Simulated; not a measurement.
# Relaxation around Co on the Mg site in MgF₂

Co on the Mg site in MgF₂, a crystal with space group P4₂/mnm: charge state +1, in a supercell of 72 atoms whose total spin moment was set to 2 μB. The atoms were relaxed with PBEsol.

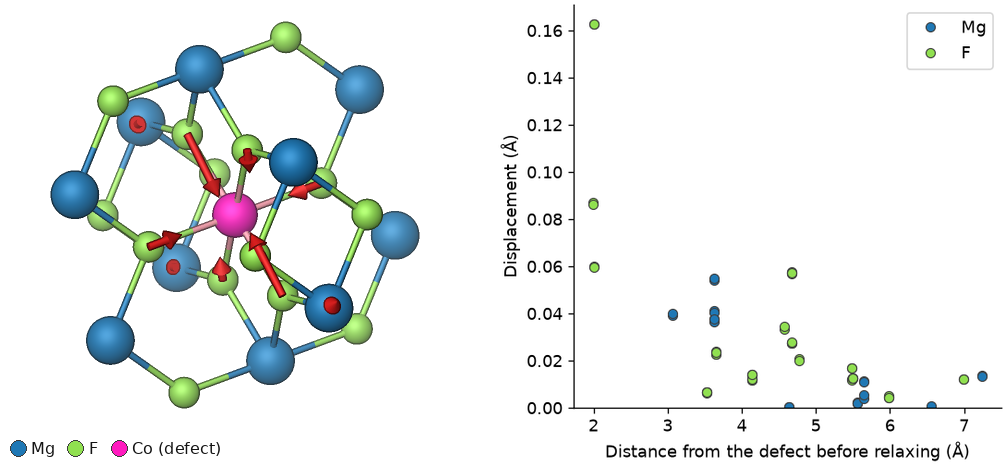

Left: the surroundings of the defect before relaxing, with arrows 9 times as long as the displacements. Right: how far each other atom moves.

The nearest neighbours of the Co atom are six F. Their distance from it shrinks from 2.00 to 1.90 Å on average. They don't all do so alike: afterwards they lie between 1.84 and 1.95 Å away. The largest displacement of another atom is 0.16 Å; beyond 4.6 Å, half the shortest distance between a defect and its periodic image, no atom moves by more than 0.06 Å.

Run time: 3.2 min on 4 threads of Intel Xeon 6975P-C (Granite Rapids), shared host (relaxation of atoms, PBEsol, spin-polarised, Mg23CoF48, 72 atoms, charge +1, k-mesh 1×1×1, cutoff 420 eV).
